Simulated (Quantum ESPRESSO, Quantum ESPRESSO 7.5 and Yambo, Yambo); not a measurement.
# Quasiparticle gap of WSeS (2H monolayer (Janus)) in Yambo

Wanted: ground state, empty states, screening and self-energy for WSeS (2H monolayer (Janus)).

Method: PBE and many-body steps on it, plane waves, in Quantum ESPRESSO 7.5 and Yambo 5.3.0.

**What was measured.**

- Gap 1.84 eV: optical gap, neutral exciton emission from PL; photoluminescence; 300 K; monolayer (non-encapsulated monolayer on SiO2/Si) (“The Defects Genome of 2D Janus Transition Metal Dichalcogenides”, 2024, arxiv:2403.06165).

Most raw output is cut from this account.

## (1) Starting point

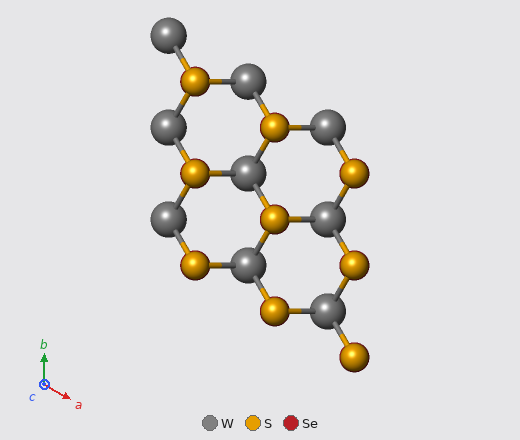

The starting structure, seen from above (tungsten grey, sulfur orange, selenium red). 3×3×1 cells are drawn.

The cell holds 3 atoms: 1 W, 1 S and 1 Se. Cell: a = 3.253 Å, b = 3.253 Å, c = 16.000 Å, α = 90.0°, β = 90.0°, γ = 120.0°. Vacuum lies along c.

Structure file:

```cif
data_structure
_symmetry_space_group_name_H-M 'P 1'
_symmetry_Int_Tables_number 1
_cell_length_a 3.2527
_cell_length_b 3.2527
_cell_length_c 16.0000
_cell_angle_alpha 90.000
_cell_angle_beta 90.000
_cell_angle_gamma 120.000
_cell_volume 146.60
loop_
_atom_site_label
_atom_site_type_symbol
_atom_site_fract_x
_atom_site_fract_y
_atom_site_fract_z
_atom_site_occupancy
W1 W 0.33333 0.66667 0.50369 1
S2 S 0.66667 0.33333 0.59974 1
Se3 Se 0.66667 0.33333 0.39657 1
```

The structure was relaxed with PBE. The runs that relaxed it are not among those shown. Spin-orbit coupling is left out unless a step names it.

## (2) Ground state

This step: Quantum ESPRESSO 7.5; DFT, PBE, plane waves, norm-conserving pseudopotentials.

The ground-state density comes first.

Input file pw.in:

```
&control
  calculation = 'scf'
  prefix = 'x'
  outdir = 'o'
  pseudo_dir = 'pseudo'
/
&system
  ibrav = 0
  nat = 3
  ntyp = 3
  ecutwfc = 78.0
  nbnd = 23
  force_symmorphic = .true.
/
&electrons
  conv_thr = 1e-10
  electron_maxstep = 80
  mixing_beta = 0.5
/
ATOMIC_SPECIES
  W 183.84 W.upf
  S 32.06 S.upf
  Se 78.971 Se.upf
CELL_PARAMETERS angstrom
  3.2527246284 -0.0000000001 0.0000000000
  -1.6263623141 2.8169421597 0.0000000000
  0.0000000000 0.0000000000 16.0000000000
ATOMIC_POSITIONS crystal
  W 0.3333333333 0.6666666667 0.5036868736
  S 0.6666666667 0.3333333333 0.5997423433
  Se 0.6666666667 0.3333333333 0.3965707831
K_POINTS automatic
  12 12 1 0 0 0
```

Started as:

```bash
> OMP_NUM_THREADS=1 mpirun -n 4 pw.x -nk 4 -in pw.in > pw.out
```

It took 34 s on 4 MPI ranks of Arm Neoverse V1, shared host; peak memory 0.58 GiB.

This step gave:

```yaml
total_energy: -5665.4258 eV
gap: 1.695 eV
k_of_the_valence_top: 0.3333, 0.3333, 0
k_of_the_conduction_bottom: 0.3333, 0.3333, 0
least_direct_gap: 1.695 eV
```

The gap is direct, at (0.333, 0.333, 0.000).

## (3) Bands along the symmetry lines

Levels along a band path, at the cheap level, show where the edges lie and whether the meshes to come will hold them.

Input file pw.in:

```
&control
  calculation = 'bands'
  prefix = 'x'
  outdir = 'o'
  pseudo_dir = 'pseudo'
/
&system
  ibrav = 0
  nat = 3
  ntyp = 3
  ecutwfc = 78.0
  nbnd = 24
  force_symmorphic = .true.
/
&electrons
  conv_thr = 1e-9
  electron_maxstep = 80
  diago_full_acc = .true.
  diago_thr_init = 5e-6
/
ATOMIC_SPECIES
  W 183.84 W.upf
  S 32.06 S.upf
  Se 78.971 Se.upf
CELL_PARAMETERS angstrom
  3.2527246284 -0.0000000001 0.0000000000
  -1.6263623141 2.8169421597 0.0000000000
  0.0000000000 0.0000000000 16.0000000000
ATOMIC_POSITIONS crystal
  W 0.3333333333 0.6666666667 0.5036868736
  S 0.6666666667 0.3333333333 0.5997423433
  Se 0.6666666667 0.3333333333 0.3965707831
K_POINTS crystal
  25
  0.00000000 0.00000000 0.00000000 1
  0.06250000 0.00000000 0.00000000 1
  0.12500000 0.00000000 0.00000000 1
  0.18750000 0.00000000 0.00000000 1
  0.25000000 0.00000000 0.00000000 1
  0.31250000 0.00000000 0.00000000 1
  0.37500000 0.00000000 0.00000000 1
  0.43750000 0.00000000 0.00000000 1
  0.50000000 0.00000000 0.00000000 1
  0.47916667 0.04166667 0.00000000 1
  0.45833333 0.08333333 0.00000000 1
  0.43750000 0.12500000 0.00000000 1
  0.41666666 0.16666666 0.00000000 1
  0.39583333 0.20833333 0.00000000 1
  0.37500000 0.25000000 0.00000000 1
  0.35416666 0.29166666 0.00000000 1
  0.33333333 0.33333333 0.00000000 1
  0.29166666 0.29166666 0.00000000 1
  0.25000000 0.25000000 0.00000000 1
  0.20833333 0.20833333 0.00000000 1
  0.16666666 0.16666666 0.00000000 1
  0.12500000 0.12500000 0.00000000 1
  0.08333333 0.08333333 0.00000000 1
  0.04166667 0.04166667 0.00000000 1
  0.00000000 0.00000000 0.00000000 1
```

Elapsed: 13 s, on 4 MPI ranks; peak memory 0.41 GiB.

This step gave:

```yaml
gap: 1.695 eV
k_of_the_valence_top: 0.3333, 0.3333, 0
k_of_the_conduction_bottom: 0.3333, 0.3333, 0
least_direct_gap: 1.695 eV
```

The gap is 1.695 eV, as in the run before at this level.

The electronic bands at the labelled points (eV, zero at the top of the highest filled band):

| point | band 15 | band 16 | band 17 | band 18 | band 19 | band 20 | band 21 | band 22 |
| --- | --- | --- | --- | --- | --- | --- | --- | --- |
| Γ | -2.20 | -1.27 | -1.27 | -0.06 | 2.90 | 2.90 | 3.13 | 3.13 |
| M | -3.19 | -2.11 | -1.03 | -0.90 | 2.61 | 2.95 | 3.81 | 4.53 |
| K | -3.77 | -3.24 | -2.31 | 0.00 | 1.69 | 3.10 | 3.74 | 5.17 |
| Γ | -2.20 | -1.27 | -1.27 | -0.06 | 2.90 | 2.90 | 3.13 | 3.13 |

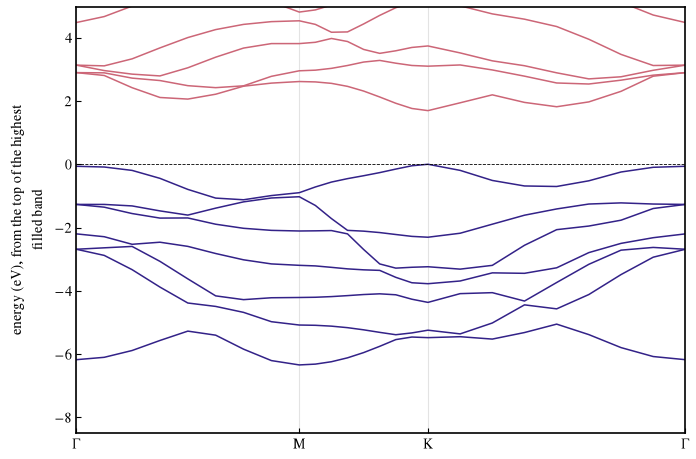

Electronic bands along the path; lines of filled and empty bands in two colours.

## (4) Empty states on the mesh, 9×9×1 mesh, 86 bands

The sums over transitions need many empty states on a uniform mesh; this step solves for them.

Input file pw.in:

```
&control
  calculation = 'nscf'
  prefix = 'x'
  outdir = 'o'
  pseudo_dir = 'pseudo'
/
&system
  ibrav = 0
  nat = 3
  ntyp = 3
  ecutwfc = 78.0
  nbnd = 86
  force_symmorphic = .true.
/
&electrons
  conv_thr = 1e-9
  electron_maxstep = 80
  diago_full_acc = .true.
  diago_thr_init = 5e-6
/
ATOMIC_SPECIES
  W 183.84 W.upf
  S 32.06 S.upf
  Se 78.971 Se.upf
CELL_PARAMETERS angstrom
  3.2527246284 -0.0000000001 0.0000000000
  -1.6263623141 2.8169421597 0.0000000000
  0.0000000000 0.0000000000 16.0000000000
ATOMIC_POSITIONS crystal
  W 0.3333333333 0.6666666667 0.5036868736
  S 0.6666666667 0.3333333333 0.5997423433
  Se 0.6666666667 0.3333333333 0.3965707831
K_POINTS automatic
  9 9 1 0 0 0
```

Elapsed: 33 s, on 4 MPI ranks; peak memory 0.65 GiB; 2.2 min of CPU time.

This step gave:

| Quantity | Value |
| --- | --- |
| gap | 1.695 eV |
| k of the valence top | 0.3333, 0.3333, 0 |
| k of the conduction bottom | 0.3333, 0.3333, 0 |
| least direct gap | 1.695 eV |
| k points computed | 12 |
| lowest point of the top converged band, above the valence top | 31.64 eV |

On this mesh the gap is 1.695 eV.

## (5) Conversion and set-up

This step: Yambo 5.3.0; conversion and set-up on PBE, plane waves, norm-conserving pseudopotentials.

The states are converted to the many-body program's format and the q mesh is built.

Started as:

```bash
> (cd o/x.save; p2y > p2y.log; mv SAVE ../..); yambo > setup.log
```

## (6) Screening and self-energy, 9×9×1 mesh, 86 bands, screening to 129.3 eV

Now the one-shot GW correction: screening in the RPA, then the self-energy of the levels asked for.

This step: G0W0 on PBE, plane waves, norm-conserving pseudopotentials.

Input file gw1.in:

```
HF_and_locXC
gw0
dyson
ppa
em1d
rim_cut
rim_w
RandQpts= 3000000
RandGvec= 100 RL
CUTGeo= "slab z"
RandGvecW= 9 RL
EXXRLvcs= 78 Ry
VXCRLvcs= 312 Ry
Chimod= "HARTREE"
% BndsRnXp
 1 | 86 |
%
NGsBlkXp= 9.5 Ry
% LongDrXp
 1 | 1 | 0 |
%
% GbndRnge
 1 | 86 |
%
DysSolver= "n"
ExtendOut
PPAPntXp= 27.21138 eV
% QPkrange
 1 | 12 | 15 | 22 |
%
```

Started as:

```bash
> OMP_NUM_THREADS=1 mpirun -n 4 yambo -F gw1.in -J gw1 -C gw1 > gw1.log
```

This step gave:

* G0W0 gap on the mesh: 2.653 eV
* starting gap on the mesh: 1.695 eV
* k of the valence top: 0.3333, 0.3333, 0
* k of the conduction bottom: 0.1111, 0.2222, 0
* least direct G0W0 gap on the computed points: 2.778 eV
* Z at the valence top: 0.7641
* Z at the conduction bottom: 0.7686

The gap on the mesh goes from 1.69 eV to 2.65 eV, a correction of +0.96 eV.

Limits: finite bands, cutoff and mesh; exchange with frozen shells missing; no spin-orbit coupling. v1 is the top filled band, c1 the lowest empty one. Levels before and after the correction, in eV, zero at the valence-band top of each column:

|  | conduction bottom | valence top |
| --- | --- | --- |
| Kohn-Sham | 1.69 | 0.00 |
| G0W0 | 2.65 | 0.00 |

|  | level | energy (eV) |
| --- | --- | --- |
| Kohn-Sham | (0.111 0.222 0) v3 | -1.941 |
| Kohn-Sham | (0.111 0.222 0) v2 | -1.521 |
| Kohn-Sham | (0.111 0.222 0) v1 | -0.759 |
| Kohn-Sham | (0.111 0.222 0) c1 | 1.891 |
| Kohn-Sham | (0.111 0.222 0) c2 | 2.557 |
| Kohn-Sham | (0.111 0.222 0) c3 | 3.006 |
| Kohn-Sham | (0.333 0.333 0) v3 | -3.238 |
| Kohn-Sham | (0.333 0.333 0) v2 | -2.305 |
| Kohn-Sham | (0.333 0.333 0) v1 | 0.000 |
| Kohn-Sham | (0.333 0.333 0) c1 | 1.695 |
| Kohn-Sham | (0.333 0.333 0) c2 | 3.099 |
| Kohn-Sham | (0.333 0.333 0) c3 | 3.738 |
| G0W0 | (0.111 0.222 0) v3 | -2.487 |
| G0W0 | (0.111 0.222 0) v2 | -2.321 |
| G0W0 | (0.111 0.222 0) v1 | -0.880 |
| G0W0 | (0.111 0.222 0) c1 | 2.653 |
| G0W0 | (0.111 0.222 0) c2 | 3.526 |
| G0W0 | (0.111 0.222 0) c3 | 4.018 |
| G0W0 | (0.333 0.333 0) v3 | -4.100 |
| G0W0 | (0.333 0.333 0) v2 | -3.009 |
| G0W0 | (0.333 0.333 0) v1 | 0.000 |
| G0W0 | (0.333 0.333 0) c1 | 2.778 |
| G0W0 | (0.333 0.333 0) c2 | 4.069 |
| G0W0 | (0.333 0.333 0) c3 | 4.757 |

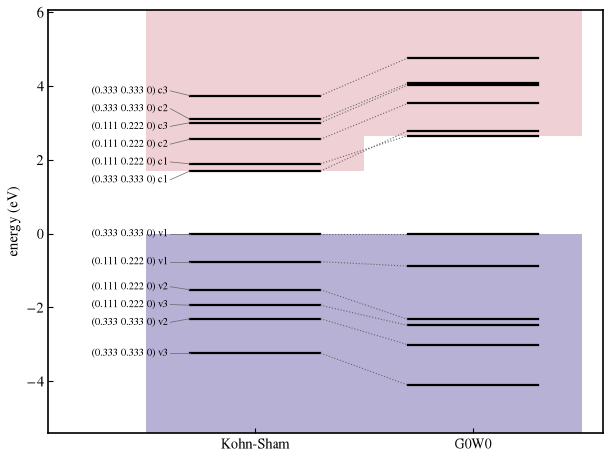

Levels before and after the correction. Shaded: valence and conduction bands.

## (7) Where the time went

Times are wall times on the hardware named with each run, good to a factor of about two.

| step | time | memory (GiB) |
| --- | --- | --- |
| ground state | 34 s | 0.58 |
| bands along the symmetry lines | 13 s | 0.41 |
| empty states on the mesh | 33 s | 0.65 |

## (8) What came out

| Quantity | Value |
| --- | --- |
| PBE gap | 1.69 eV, direct |
| G0W0 gap on the mesh | 2.65 eV |
| GW settings | 9×9×1 mesh, 86 bands, screening to 129.3 eV, Godby-Needs plasmon pole |
| known limits | not at the basis limit; exchange with frozen shells missing; no spin-orbit coupling |

What this shows: G0W0 moves the gap on the mesh from 1.69 eV to 2.65 eV (+0.96 eV), with Z of 0.76 and 0.77 at the edges. G0W0 makes the gap indirect: the least direct gap computed is 2.78 eV. The dearest step here is «screening and self-energy». Against experiment, by G0W0@PBE: the direct gap of 2.78 eV lies +0.94 eV from the measured 1.84 eV (exciton, 300 K, 2024). An exciton line or allowed optical edge lies below the quasiparticle gap by the binding energy; a forbidden edge can push the onset above it. The computed sheet is free-standing; a substrate or cover screens it further and lowers both gap and binding, while the exciton line moves little. The calculation has static nuclei and no excitons; a measured gap holds zero-point and thermal motion, which mostly lowers it. A miss this large is more than these effects usually give: the weak screening of a free sheet binds excitons tightly, and optical edges lie far under the quasiparticle gap. With atoms this heavy the missing spin-orbit coupling can matter too. Bands and cutoff are finite, so the gap is not at the basis limit. The miss can reach some tenths of an eV and take either sign; the mesh is an error of its own. The norm-conserving file of at least one element keeps a d shell over frozen s and p shells of the same row. Exchange with those shells is missing from the self-energy, an error of 0.3 to 0.9 eV in cases checked, whose sign depends on which edge lies on those atoms.

[Paths, hosts, dates, memory and timing lines, banners, echoed tables and standing remarks are left out of the program output.]

[Logs are printed without paths, hosts, clocks, repeated set-up lines and the standing remarks that a program may print on its own settings, such as how far it seeks lower states.]

[Runs of the session that timed out or met a known fault of the program may be left out.]

[Hosts, paths, dates, database ids (printed as entryN), source tags and the programs' standing remarks are cut or masked in the printed files.]
